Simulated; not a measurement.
# GaH− (doublet): correlated methods under varied settings at distance Ga1–H2 = 1.355 Å

What do other methods and options give for GaH− (doublet) at this geometry, and how long do they take?

The runs use an electronic-structure code, Gaussian basis; the settings change from run to run.

13 further runs of the same task are left out: 11 that didn't finish, 2 set aside as unsound or not needed.

**1. The system**

The geometry derives from a PBE0/def2-TZVPD stationary point (not a proven minimum). One bond is set to the value named and the two fragments are kept rigid. No spin-orbit coupling is included. The filled d shell of Ga may be among the frozen orbitals whatever the setting's name suggests; the logs give the count.

2 atoms, charge -1, spin multiplicity 2.

Atoms are counted from 1 here; the program's logs count them from 0.

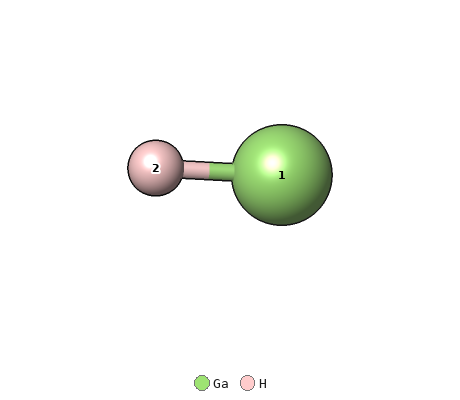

The structure; gallium green, hydrogen pink; atoms are numbered from 1 in the order of the file.

**2. CCSD(T) on UHF/def2-mTZVP**

The input, in.yaml:

```yaml
crystal:
  periodic: [false, false, false]
  atoms:
    - {symbol: Ga, position_ang: [0.000000, 0.000000, 0.000000]}
    - {symbol: H, position_ang: [0.000000, 0.000000, 1.355000]}
basis:
  gaussian: {orbitals: def2-mTZVP}
total_charge: -1
magnetization: {spin_polarized: true, initial_magnetization: 1}
correlation: {method: ccsd_t, electrons: outside_noble_gas}
```

Run with:

```sh
> dft run in.yaml --threads 1 --pin off --events-out ev --progress --plain --max-ram 2393MiB
```

The log of the run, shortened:

```text
Functional definition: HF
  name "HF"
  cite "Fock, Z. Phys. 61, 126 (1930) doi:10.1007/BF01340294"
  parent pbe
[...]
366 factors; integrals over basis functions are off by at most 7.1e-4 eV
[...]
mean field -52347.62559925 eV, -1923.7397582774 hartree, gradient 2.1e-6 eV, S^2 0.910851; 10 other end points of the search recorded, 0 dependent functions left out
determinant -52347.62559925 eV, -1923.7397582774 hartree, with singles and doubles -52349.44789306 eV, -1923.8067263399 hartree
determinant -52346.08258696 eV, -1923.6830536217 hartree, with singles and doubles -52348.08232456 eV, -1923.7565426230 hartree
determinant -52345.87511275 eV, -1923.6754290852 hartree, with singles and doubles -52347.94325635 eV, -1923.7514319604 hartree
determinant -52345.16116728 eV, -1923.6491920731 hartree, with singles and doubles -52347.07611380 eV, -1923.7195650597 hartree
determinant -52347.61573655 eV, -1923.7393958298 hartree, with singles and doubles -52349.46744564 eV, -1923.8074448839 hartree
determinant -52347.62559925 eV, -1923.7397582774 hartree, with singles and doubles -52349.45313964 eV, -1923.8069191481 hartree
determinant -52347.61573655 eV, -1923.7393958298 hartree, with singles and doubles -52349.45736911 eV, -1923.8070745781 hartree
14 core orbitals not correlated: weight in the atoms' cores, before any rotation towards them, 0.997 or more for the frozen orbitals, at most 0.004 for the correlated occupied ones
reference -52347.61573655 eV, -1923.7393958298 hartree; 3, 2 occupied and 22, 23 virtual orbitals, 366 factors
second order -1.35341210 eV of doubles, -0.00000000 eV of singles
cycle   1  -1.84163149 eV  change    1.1e-6 eV  update   1.9e-6
perturbative correction -0.03648129 eV, -0.0013406626 hartree
Total energy: -52349.49384933 eV, -1923.8084152014 hartree
```

It took 1.6 s on 1 thread of Arm Neoverse V2, shared host.

From the report: ⟨S²⟩ of the determinant 0.764 (pure doublet: 0.75); correlation -1.8781 eV; T1 0.017; largest double amplitude 0.10.

**3. MP2 on UHF/aug-cc-pVDZ**

The input, in.yaml:

```yaml
crystal:
  periodic: [false, false, false]
  atoms:
    - {symbol: Ga, position_ang: [0.000000, 0.000000, 0.000000]}
    - {symbol: H, position_ang: [0.000000, 0.000000, 1.355000]}
basis:
  gaussian: {orbitals: aug-cc-pVDZ}
total_charge: -1
magnetization: {spin_polarized: true, initial_magnetization: 1}
hamiltonian: {pseudopotentials: {relativity: none}}
correlation: {method: mp2, electrons: outside_noble_gas}
scf: {lower_state_search: off}
```

Same command.

The log of the run, shortened:

```text
Functional definition: HF
  name "HF"
  cite "Fock, Z. Phys. 61, 126 (1930) doi:10.1007/BF01340294"
  parent pbe
[...]
493 factors; integrals over basis functions are off by at most 6.9e-4 eV
[...]
mean field -52347.28356861 eV, -1923.7271888831 hartree, gradient 1.7e-6 eV, S^2 0.766018; 0 other end points of the search recorded, 0 dependent functions left out
14 core orbitals not correlated: weight in the atoms' cores, before any rotation towards them, 0.998 or more for the frozen orbitals, at most 0.003 for the correlated occupied ones
reference -52347.28356861 eV, -1923.7271888831 hartree; 3, 2 occupied and 28, 29 virtual orbitals, 493 factors
second order -1.61236881 eV of doubles, -0.00000000 eV of singles
Total energy: -52348.89593742 eV, -1923.7864423439 hartree
Checks for a lower state left out: stability, starts, cluster_reference, orbital_swaps, neighbouring_geometries, increment
```

Wall time 0.39 s (1 thread of Arm Neoverse V2, shared host).

From the report: ⟨S²⟩ of the determinant 0.766 (pure doublet: 0.75).

**4. MP2 on ROHF/aug-cc-pVDZ**

The input, in.yaml:

```yaml
crystal:
  periodic: [false, false, false]
  atoms:
    - {symbol: Ga, position_ang: [0.000000, 0.000000, 0.000000]}
    - {symbol: H, position_ang: [0.000000, 0.000000, 1.355000]}
basis:
  gaussian: {orbitals: aug-cc-pVDZ}
total_charge: -1
magnetization: {spin_polarized: false, initial_magnetization: 1}
correlation: {method: mp2, electrons: all}
```

Launched as before.

The log of the run, shortened:

```text
Functional definition: HF
  name "HF"
  cite "Fock, Z. Phys. 61, 126 (1930) doi:10.1007/BF01340294"
  parent pbe
[...]
493 factors; integrals over basis functions are off by at most 6.9e-4 eV
[...]
mean field -52347.23579687 eV, -1923.7254333042 hartree, gradient 2.1e-6 eV, S^2 0.750000; 21 other end points of the search recorded, 0 dependent functions left out
[...]
reference -52347.23579687 eV, -1923.7254333042 hartree; 17, 16 occupied and 28, 29 virtual orbitals, 493 factors
second order -2.52500313 eV of doubles, -0.02218554 eV of singles
Total energy: -52349.78298554 eV, -1923.8190407611 hartree
```

Run time: 2.9 s. Hardware: 1 thread of Arm Neoverse V2, shared host.

**5. MP2 on ROHF/aug-cc-pVDZ**

in.yaml: that of step 4 with these lines changed.

```diff
@@ -10 +10,2 @@
 correlation: {method: mp2, electrons: all}
+output: {forces: true}
```

Same command.

The log of the run, shortened:

```text
Functional definition: HF
  name "HF"
  cite "Fock, Z. Phys. 61, 126 (1930) doi:10.1007/BF01340294"
  parent pbe
[...]
493 factors; integrals over basis functions are off by at most 6.9e-4 eV
[...]
mean field -52347.23579687 eV, -1923.7254333042 hartree, gradient 2.1e-6 eV, S^2 0.750000; 21 other end points of the search recorded, 0 dependent functions left out
[...]
reference -52347.23579687 eV, -1923.7254333042 hartree; 17, 16 occupied and 28, 29 virtual orbitals, 493 factors
second order -2.52500313 eV of doubles, -0.02218554 eV of singles
[...]
Total energy: -52349.78298554 eV, -1923.8190407611 hartree
Atom 0 at     0.000000     0.000000     0.000000 Å, force    -0.000000     0.000000    -5.966290 eV/Å
Atom 1 at     0.000000     0.000000     1.355000 Å, force     0.000000    -0.000000     5.966290 eV/Å
Dipole moment:     0.000000    -0.000000     0.290637 e Å
```

It took 3.3 s on 1 thread of Arm Neoverse V2, shared host.

**6. All runs side by side**

| level | correlated | functions | energy (eV) | time |
| --- | --- | --- | --- | --- |
| CCSD(T) on UHF/def2-mTZVP | outside noble gas | 39 | -52349.4938 | 1.6 s |
| MP2 on UHF/aug-cc-pVDZ | outside noble gas | 45 | -52348.8959 | 0.39 s |
| MP2 on ROHF/aug-cc-pVDZ | all | 45 | -52349.7830 | 2.9 s |
| MP2 on ROHF/aug-cc-pVDZ | all | 45 | -52349.7830 | 3.3 s |

**7. Summary of results**

| quantity | value |
| --- | --- |
| runs | 4 |
| quickest | MP2 on UHF/aug-cc-pVDZ, 0.39 s |
| slowest | MP2 on ROHF/aug-cc-pVDZ, 3.3 s |

Total energies in different bases, with other cores or another treatment of relativity can't be set against each other. MP2 on ROHF/aug-cc-pVDZ took 9 times as long as MP2 on UHF/aug-cc-pVDZ; the jobs differ in more than the method.
